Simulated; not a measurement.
# CsNiI₃: which moments are parallel?

CsNiI₃ in the hexagonal space group P6₃/mmc. Collinear spins, PBEsol+U. Red arrows stand for moments up, blue ones for moments down; the arrows' direction in space is only a way to draw them. Other atoms are drawn small. Thin lines mark a cell that repeats in the calculation.

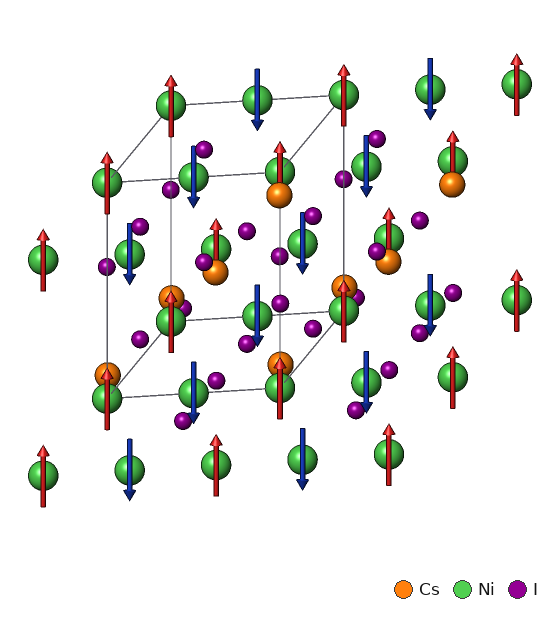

The Ni atoms carry 1.48 μB each, as the program attributes them to the atoms. Counted once each, as many moments point up as down, so the order is antiferromagnetic; the picture shows some atoms more than once. Seen from any one Ni atom, both Ni at 3.33 Å are antiparallel; both Ni at 6.66 Å are parallel. Whether this order is the lowest in energy takes runs of other orders to tell.

Measured cost: 12 s on 8 threads of Arm Neoverse V2, shared host (SCF, PBEsol+U, spin-polarised, CsNiI3, 10 atoms, k-mesh 4×4×4, cutoff 420 eV).
